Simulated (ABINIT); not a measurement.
# Mg2Si (Fm-3m): G0W0 with ABINIT, start to end, part 2 of 3

How does a plane-wave GW calculation on Mg2Si (Fm-3m) run from the first input to the gap?

ABINIT 10.8.3; LDA and many-body steps on it, plane waves. Known limits of the many-body steps: not at the basis limit; mesh may overstate the screening; coarse k mesh.

So far. Step 2 (Ground state): The gap is indirect, with the least direct gap 1.56 eV higher.

**3. Bands along the symmetry lines**

Level of this step: DFT, LDA, plane waves, norm-conserving pseudopotentials (ABINIT).

Levels along a band path, at the cheap level, show where the edges lie and whether the meshes to come will hold them.

Contents of run.abi:

```
acell 3*1.0 Angstrom
rprim 
  -0.000000000000 3.175000000000 3.175000000000
  3.175000000000 -0.000000000000 3.175000000000
  3.175000000000 3.175000000000 -0.000000000000
ntypat 2
znucl 12 14
natom 3
typat 1 1 2
xred 
  0.250000000000 0.250000000000 0.250000000000
  0.750000000000 0.750000000000 0.750000000000
  0.000000000000 0.000000000000 0.000000000000
pp_dirpath "pseudos"
pseudos "Mg.upf, Si.upf"
ecut 38
iscf -2
irdden 1
kptopt 0
nkpt 50
kpt 
  0.00000000 0.00000000 0.00000000
  0.06250000 0.00000000 0.06250000
  0.12500000 0.00000000 0.12500000
  0.18750000 0.00000000 0.18750000
  0.25000000 0.00000000 0.25000000
  0.31250000 0.00000000 0.31250000
  0.37500000 0.00000000 0.37500000
  0.43750000 0.00000000 0.43750000
  0.50000000 0.00000000 0.50000000
  0.51562500 0.03125000 0.51562500
  0.53125000 0.06250000 0.53125000
  0.54687500 0.09375000 0.54687500
  0.56250000 0.12500000 0.56250000
  0.57812500 0.15625000 0.57812500
  0.59375000 0.18750000 0.59375000
  0.60937500 0.21875000 0.60937500
  0.62500000 0.25000000 0.62500000
  0.37500000 0.37500000 0.75000000
  0.32812500 0.32812500 0.65625000
  0.28125000 0.28125000 0.56250000
  0.23437500 0.23437500 0.46875000
  0.18750000 0.18750000 0.37500000
  0.14062500 0.14062500 0.28125000
  0.09375000 0.09375000 0.18750000
  0.04687500 0.04687500 0.09375000
  0.00000000 0.00000000 0.00000000
  0.06250000 0.06250000 0.06250000
  0.12500000 0.12500000 0.12500000
  0.18750000 0.18750000 0.18750000
  0.25000000 0.25000000 0.25000000
  0.31250000 0.31250000 0.31250000
  0.37500000 0.37500000 0.37500000
  0.43750000 0.43750000 0.43750000
  0.50000000 0.50000000 0.50000000
  0.50000000 0.46875000 0.53125000
  0.50000000 0.43750000 0.56250000
  0.50000000 0.40625000 0.59375000
  0.50000000 0.37500000 0.62500000
  0.50000000 0.34375000 0.65625000
  0.50000000 0.31250000 0.68750000
  0.50000000 0.28125000 0.71875000
  0.50000000 0.25000000 0.75000000
  0.50000000 0.21875000 0.71875000
  0.50000000 0.18750000 0.68750000
  0.50000000 0.15625000 0.65625000
  0.50000000 0.12500000 0.62500000
  0.50000000 0.09375000 0.59375000
  0.50000000 0.06250000 0.56250000
  0.50000000 0.03125000 0.53125000
  0.50000000 0.00000000 0.50000000
istwfk *1
nband 22
nbdbuf 5
tolwfr 1e-07
nstep 50
prtwf 0
prtvol 0
indata_prefix "in"
outdata_prefix "out"
tmpdata_prefix "tmp"
```

On the command line:

```
$ OMP_NUM_THREADS=1 mpirun -n 4 abinit run.abi > log
```

Numbers of over 12 decimals in the logs are rounded to 6 here.

The log of the run:

```text
.Version 10.8.3 of ABINIT. v10.8.2 released Aug 2026.

 Symmetries : space group Fm -3 m (#225); Bravais cF (face-center cubic)
[... echo of the input left out ...]
== DATASET  1 ==================================================================
-   mpi_nproc: 4, omp_nthreads: 1 (-1 if OMP is not activated)

--- !DatasetInfo
iteration_state: {dtset: 1, }
dimensions: {natom: 3, nkpt: 50, mband: 22, nsppol: 1, nspinor: 1, nspden: 1, mpw: 4909, }
cutoff_energies: {ecut:  38.0, pawecutdg:  -1.0, }
electrons: {nelect:   2.40000000E+01, charge:   0.00000000E+00, occopt:   1.00000000E+00, tsmear:   1.00000000E-02, }

 Real(R)+Recip(G) space primitive vectors, cartesian coordinates (Bohr,Bohr^-1):
 R(1)=  0.0000000  5.9998804  5.9998804  G(1)= -0.0833350  0.0833350  0.0833350
 R(2)=  5.9998804  0.0000000  5.9998804  G(2)=  0.0833350 -0.0833350  0.0833350
 R(3)=  5.9998804  5.9998804  0.0000000  G(3)=  0.0833350  0.0833350 -0.0833350
 Unit cell volume ucvol=  4.3197418E+02 bohr^3
 Angles (23,13,12)=  6.00000000E+01  6.00000000E+01  6.00000000E+01 degrees

 getcut: wavevector=  0.0000  0.0000  0.0000  ngfft=  48  48  48
         ecut(hartree)=     38.000   => boxcut(ratio)=   2.03858

--- Pseudopotential description ------------------------------------------------
- Mg Generated using ONCVPSP code by D. R. Hamann
- 12.00000  10.00000  180309                  znucl, zion, pspdat
12 -1012 1 -1 1510                            pspcod,pspxc,lmax,lloc,mmax
     nproj     2     2     0
  pspatm : epsatm=    9.23542517
         --- l  ekb(1:nproj) -->
             0    2.239033   -0.828749
             1   -6.545315   -2.523783
 pspatm: atomic psp has been read  and splines computed

- Si Generated using ONCVPSP code by D. R. Hamann
- 14.00000   4.00000  180309                  znucl, zion, pspdat
12 -1012 2 -1 1510                            pspcod,pspxc,lmax,lloc,mmax
     nproj     2     2     2
  pspatm : epsatm=    6.67003958
         --- l  ekb(1:nproj) -->
             0    5.565958    0.856966
[...]
pspatm: atomic psp has been read  and splines computed

--------------------------------------------------------------------------------

================================================================================
 prteigrs : about to open file out_EIG
 Non-SCF case, kpt    1 (  0.00000  0.00000  0.00000), residuals and eigenvalues=
  1.62E-08  2.45E-08  9.05E-09  5.14E-08  6.78E-08  8.82E-09  1.60E-08  4.36E-08
  1.79E-08  2.72E-08  3.60E-08  2.10E-08  2.14E-08  2.74E-08  2.28E-08  7.93E-08
  1.29E-08  1.89E-08  3.48E-08  2.01E-08  7.60E-08  1.85E-07
 -2.6173E+00 -2.6171E+00 -1.4205E+00 -1.4205E+00 -1.4205E+00 -1.4199E+00
 -1.4199E+00 -1.4199E+00 -1.8449E-01  1.5124E-01  1.5124E-01  1.5124E-01
[...]
3.7926E-01  4.1596E-01  4.1596E-01  4.1596E-01
 Non-SCF case, kpt    2 (  0.06250  0.00000  0.06250), residuals and eigenvalues=
[...]
3.8856E-01  4.1926E-01  4.1926E-01  4.3589E-01
 Non-SCF case, kpt    3 (  0.12500  0.00000  0.12500), residuals and eigenvalues=
[...]
4.1275E-01  4.2928E-01  4.2928E-01  4.6396E-01
[...]
Non-SCF case, kpt   49 (  0.50000  0.03125  0.53125), residuals and eigenvalues=
[...]
Non-SCF case, kpt   50 (  0.50000  0.00000  0.50000), residuals and eigenvalues=
[...]
--- !ResultsGS
iteration_state: {dtset: 1, }
comment   : Summary of ground state results
lattice_vectors:
- [ -0.0000000,   5.9998804,   5.9998804, ]
- [  5.9998804,  -0.0000000,   5.9998804, ]
- [  5.9998804,   5.9998804,  -0.0000000, ]
lattice_lengths: [   8.48511,    8.48511,    8.48511, ]
lattice_angles: [ 60.000,  60.000,  60.000, ] # degrees, (23, 13, 12)
lattice_volume:   4.3197418E+02
convergence: {deltae:  0.000E+00, res2:  0.000E+00, residm:  9.902E-08, diffor:  0.000E+00, }
etotal    :  -1.22838679E+02
entropy   :   0.00000000E+00
fermie    :   1.51242245E-01
cartesian_stress_tensor: null
pressure_GPa: null
xred      :
- [  2.5000E-01,   2.5000E-01,   2.5000E-01, Mg]
- [  7.5000E-01,   7.5000E-01,   7.5000E-01, Mg]
- [  0.0000E+00,   0.0000E+00,   0.0000E+00, Si]
cartesian_forces: null
force_length_stats: {min: null, max: null, mean: null, }

 Integrated electronic density in atomic spheres:
 ------------------------------------------------
 Atom  Sphere_radius  Integrated_density
[...]
================================================================================

 ----iterations are completed or convergence reached----

 Mean square residual over all n,k,spin=   36.498E-09; max=  99.023E-09
 reduced coordinates (array xred) for    3 atoms
[...]
0.750000000000      0.750000000000      0.750000000000
       0.000000000000      0.000000000000      0.000000000000

 cartesian coordinates (angstrom) at end:
[...]
2      4.762500     4.762500     4.762500
    3      0.000000     0.000000     0.000000
 length scales=  1.889726125908  1.889726125908  1.889726125908 bohr
              =  1.000000000000  1.000000000000  1.000000000000 angstroms
 prteigrs : about to open file out_EIG
 Eigenvalues (hartree) for nkpt=  50  k points:
 kpt#   1, nband= 22, wtk=  1.00000, kpt=  0.0000  0.0000  0.0000 (reduced coord)
[...]
kpt#   2, nband= 22, wtk=  1.00000, kpt=  0.0625  0.0000  0.0625 (reduced coord)
[...]
kpt#   3, nband= 22, wtk=  1.00000, kpt=  0.1250  0.0000  0.1250 (reduced coord)
[...]
kpt#  49, nband= 22, wtk=  1.00000, kpt=  0.5000  0.0313  0.5313 (reduced coord)
[...]
0.44036    0.45785    0.47477    0.49824    0.50421    0.54889
 kpt#  50, nband= 22, wtk=  1.00000, kpt=  0.5000  0.0000  0.5000 (reduced coord)
  -2.61721   -2.61717   -1.42059   -1.42051   -1.42051   -1.41984   -1.41984   -1.41978
  -0.11118   -0.01332    0.07934    0.07934    0.15705    0.16223    0.43883    0.43883
   0.45776    0.45776    0.46877    0.48696    0.49878    0.54475

== END DATASET(S) ==============================================================
================================================================================

 -outvars: echo values of variables after computation  --------
            nband          22
             nkpt          50
          spgroup         225
 [... the other variables as echoed above ...]

 Calculation completed.
```

Wall time 16 s (4 MPI ranks of Arm Neoverse V1, shared host); peak memory 0.35 GiB; 65 s of CPU time.

This step gave:

| Quantity | Value |
| --- | --- |
| gap | 0.1581 eV |
| k of the valence top | 0, 0, 0 |
| k of the conduction bottom | 0.5, 0, 0.5 |
| least direct gap | 1.714 eV |

The gap is 0.158 eV, as in the run before at this level.

The electronic bands at the labelled points (eV, zero at the top of the highest filled band):

```csv
point,band 9,band 10,band 11,band 12,band 13,band 14,band 15,band 16
Γ,-9.14,0.00,0.00,0.00,1.71,2.50,2.50,2.50
X,-7.14,-4.48,-1.96,-1.96,0.16,0.30,7.83,7.83
U,-7.16,-4.05,-3.47,-1.64,0.62,2.92,5.82,5.97
jump to K,-7.16,-4.05,-3.47,-1.64,0.62,2.92,5.82,5.97
Γ,-9.14,0.00,0.00,0.00,1.71,2.50,2.50,2.50
L,-7.70,-4.79,-0.71,-0.71,1.12,2.51,2.51,4.91
W,-7.09,-3.64,-3.64,-2.67,2.65,3.48,3.48,3.83
X,-7.14,-4.48,-1.96,-1.96,0.16,0.30,7.83,7.83
```

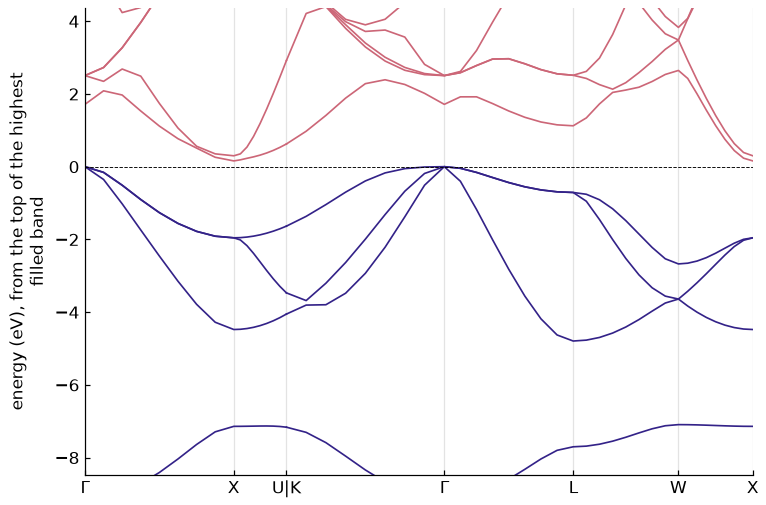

Electronic bands along the path; lines of filled and empty bands in two colours.

**4. Empty states on the mesh, 4×4×4 mesh, 328 bands**

The sums over transitions need many empty states on a uniform mesh; this step solves for them.

Contents of run.abi:

```
acell 3*1.0 Angstrom
rprim 
  -0.000000000000 3.175000000000 3.175000000000
  3.175000000000 -0.000000000000 3.175000000000
  3.175000000000 3.175000000000 -0.000000000000
ntypat 2
znucl 12 14
natom 3
typat 1 1 2
xred 
  0.250000000000 0.250000000000 0.250000000000
  0.750000000000 0.750000000000 0.750000000000
  0.000000000000 0.000000000000 0.000000000000
pp_dirpath "pseudos"
pseudos "Mg.upf, Si.upf"
ecut 38
ngkpt 4 4 4
nshiftk 1
shiftk 0 0 0
kptopt 1
chksymbreak 0
irdden 1
istwfk *1
nband 328
prtvol 0
optdriver 6
gwr_task "HDIAGO"
paral_kgb 0
occopt 1
indata_prefix "in"
outdata_prefix "out"
tmpdata_prefix "tmp"
```

The log of the run:

```text
[banner, memory and clock lines left out]
.Version 10.8.3 of ABINIT. v10.8.2 released Aug 2026.

 Symmetries : space group Fm -3 m (#225); Bravais cF (face-center cubic)
[... echo of the input left out ...]
== DATASET  1 ==================================================================
-   mpi_nproc: 4, omp_nthreads: 1 (-1 if OMP is not activated)

--- !DatasetInfo
iteration_state: {dtset: 1, }
dimensions: {natom: 3, nkpt: 8, mband: 328, nsppol: 1, nspinor: 1, nspden: 1, mpw: 4909, }
cutoff_energies: {ecut:  38.0, pawecutdg:  -1.0, }
electrons: {nelect:   2.40000000E+01, charge:   0.00000000E+00, occopt:   1.00000000E+00, tsmear:   1.00000000E-02, }

.Using double precision arithmetic; gwpc =  8

- Reading GS density from: in_DEN

--- Pseudopotential description ------------------------------------------------
- Mg Generated using ONCVPSP code by D. R. Hamann
- 12.00000  10.00000  180309                  znucl, zion, pspdat
12 -1012 1 -1 1510                            pspcod,pspxc,lmax,lloc,mmax
     nproj     2     2     0
  pspatm : epsatm=    9.23542517
         --- l  ekb(1:nproj) -->
             0    2.239033   -0.828749
             1   -6.545315   -2.523783
 pspatm: atomic psp has been read  and splines computed

- Si Generated using ONCVPSP code by D. R. Hamann
- 14.00000   4.00000  180309                  znucl, zion, pspdat
12 -1012 2 -1 1510                            pspcod,pspxc,lmax,lloc,mmax
     nproj     2     2     2
  pspatm : epsatm=    6.67003958
         --- l  ekb(1:nproj) -->
             0    5.565958    0.856966
             1    2.726111    0.629828
             2   -2.124804   -0.444604
 pspatm: atomic psp has been read  and splines computed

   6.03381358E+02                                ecore*ucvol(ha*bohr**3)

 Total charge density [el/Bohr^3]
)     Maximum=    3.3706E+00  at reduced coord.    0.7292    0.7708    0.7917
)     Minimum=    1.2925E-03  at reduced coord.    0.0000    0.0000    0.0000
   Integrated=    2.4000E+01

 === KS gaps after direct diagonalization ===
 Indirect band gap semiconductor
 Fundamental gap:     0.158 (eV)
   VBM:     4.116 (eV) at k: [ 0.0000E+00,  0.0000E+00,  0.0000E+00]
   CBM:     4.274 (eV) at k: [ 5.0000E-01,  5.0000E-01,  0.0000E+00]
 Direct gap:         1.713 (eV) at k: [ 0.0000E+00,  0.0000E+00,  0.0000E+00]

== END DATASET(S) ==============================================================

 -outvars: echo values of variables after computation  --------
           etotal      0.0000000000E+00
            nband         328
             nkpt           8
          spgroup         225
 [... the other variables as echoed above ...]

 Calculation completed.
```

It took 2.4 min on 4 MPI ranks; peak memory 5.3 GiB.

This step gave:

```yaml
gap: 0.1581 eV
k_of_the_valence_top: 0, 0, 0
k_of_the_conduction_bottom: 0.5, 0.5, 0
least_direct_gap: 1.713 eV
k_points_computed: 8
lowest_point_of_the_top_converged_band_above_the_valence_top: 152.6512 eV
```

On this mesh the gap is 0.158 eV.

**5. Screening, 4×4×4 mesh, 320 bands, screening to 244.9 eV**

The RPA dielectric matrix is built and inverted for each q.

This step: RPA screening on LDA, plane waves, norm-conserving pseudopotentials.

run.abi: that of step 4 with these lines changed.

```diff
@@ -21,10 +21,11 @@
 chksymbreak 0
-irdden 1
 istwfk *1
-nband 328
-prtvol 0
-optdriver 6
-gwr_task "HDIAGO"
-paral_kgb 0
 occopt 1
+irdwfk 1
+optdriver 3
+nband 320
+ecuteps 9
+inclvkb 2
+awtr 1
+symchi 1
 indata_prefix "in"
```

The log of the run:

```text
.Version 10.8.3 of ABINIT. v10.8.2 released Aug 2026.

 Symmetries : space group Fm -3 m (#225); Bravais cF (face-center cubic)
[... echo of the input left out ...]
== DATASET  1 ==================================================================
-   mpi_nproc: 4, omp_nthreads: 1 (-1 if OMP is not activated)

--- !DatasetInfo
iteration_state: {dtset: 1, }
dimensions: {natom: 3, nkpt: 8, mband: 320, nsppol: 1, nspinor: 1, nspden: 1, mpw: 4909, }
cutoff_energies: {ecut:  38.0, pawecutdg:  -1.0, }
electrons: {nelect:   2.40000000E+01, charge:   0.00000000E+00, occopt:   1.00000000E+00, tsmear:   1.00000000E-02, }

 SCREENING: Calculation of the susceptibility and dielectric matrices

 Based on a program developped by R.W. Godby, V. Olevano, G. Onida, and L. Reining.
 Incorporated in ABINIT by V. Olevano, G.-M. Rignanese, and M. Torrent.
.Using double precision arithmetic ; gwpc =  8

[... cell and pseudopotentials left out ...]
--------------------------------------------------------------------------------

 ==== K-mesh for the wavefunctions ====
 Number of points in the irreducible wedge :     8
[... list of points left out ...]
 Together with 48 symmetry operations and time-reversal symmetry
 yields    64 points in the full Brillouin Zone.

 ==== Q-mesh for the screening function ====
 Number of points in the irreducible wedge :     8
[... list of points left out ...]
 Together with 48 symmetry operations and time-reversal symmetry
 yields    64 points in the full Brillouin Zone.

 setmesh: FFT mesh size selected  =    36x   36x   36
          total number of points  =        46656

 vcoul_init : cutoff-mode = AUXILIARY_FUNCTION
 q-points for optical limit:   1
     1)      0.000010    0.000020    0.000030

- screening: taking advantage of time-reversal symmetry
- Maximum band index for partially occupied states nbvw = 12
- Remaining bands to be divided among processors   nbcw = 308
- Number of bands treated by each node ~77

 Number of electrons calculated from density =   24.0000; Expected =   24.0000
 average of density, n =  0.055559
 r_s =    1.6257
 omega_plasma =   22.7370 [eV]

 calculating chi0 at frequencies [eV] :
  1    0.000000E+00    0.000000E+00
  2    0.000000E+00    2.273696E+01

--------------------------------------------------------------------------------
  q-point number  1        q = ( 0.000000, 0.000000, 0.000000) [r.l.u.]
--------------------------------------------------------------------------------
[... chi0 elements left out ...]
 For q-point:  0.000010 0.000020 0.000030
  dielectric constant =  30.8937
  dielectric constant without local fields =  35.1127

  Average fulfillment of the sum rule on Im[epsilon] for q-point    1 :     80.30  [%]
[... wings left out ...]
  q-point number  2        q = ( 0.250000, 0.000000, 0.000000) [r.l.u.]
--------------------------------------------------------------------------------
[... chi0 elements left out ...]
  Average fulfillment of the sum rule on Im[epsilon] for q-point    2 :     85.32  [%]

 [... 6 further q-points ...]
```

It took 4 min on 4 MPI ranks; peak memory 2.8 GiB.

This step gave:

* ε∞ with local fields, on this mesh, along the program's q direction: 30.89
* the same without local fields: 35.11
* plasma frequency: 22.74 eV
* plane waves in the screening matrix: 537

Local fields lower ε∞ by 12 %.

(Continued in part 3 of 3.)

[Paths, hosts, dates, memory and timing lines, banners, echoed tables and standing remarks are left out of the program output.]

[Logs are printed without paths, hosts, clocks, repeated set-up lines and the standing remarks that a program may print on its own settings, such as how far it seeks lower states.]

[Runs of the session that timed out or met a known fault of the program may be left out.]

[Hosts, paths, dates, database ids (printed as entryN), source tags and the programs' standing remarks are cut or masked in the printed files.]

[G0W0 gaps are taken among the corrected bands and points alone; a level outside them can change the order at an edge.]

[Where the unnamed code stands beside ABINIT at settings called matched, ABINIT's density can come from a denser mesh and the files from another edition; pairs whose starting gaps differed by over 0.03 eV were left out, so agreement reads better than it is.]
